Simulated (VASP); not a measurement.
# In₂Bi: density of states

In₂Bi, hexagonal, space group P6₃/mmc (No. 194), a = 5.424 Å and c = 6.811 Å. Computed with r²SCAN in VASP (7 × 7 × 5 k-points). The cell was relaxed with r²SCAN. Zero is the Fermi level.

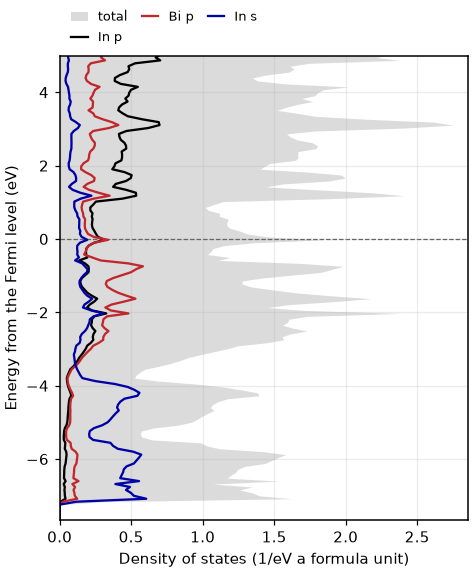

The density of states at the Fermi level is 1.9 per eV and formula unit. By $\gamma = \pi^2 k_B^2 N(E_F)/3$ this means an electronic heat capacity of 4.5 mJ/(mol K²) times the temperature, before electron–phonon coupling raises it. The filled states reach without a break from zero down to about −7.2 eV and hold 9 electrons a formula unit. The run's other 32 electrons a formula unit lie deeper. What lies between the atoms' spheres is in the total alone. No spin–orbit coupling is included, which for Bi and In changes the states noticeably.

Measured cost: 99 s on 4 MPI ranks of Intel Xeon Platinum 8488C (Sapphire Rapids), shared host (VASP, SCF and DOS, r2SCAN, In2Bi, 6 atoms, k-mesh 7×7×5, cutoff 400 eV).
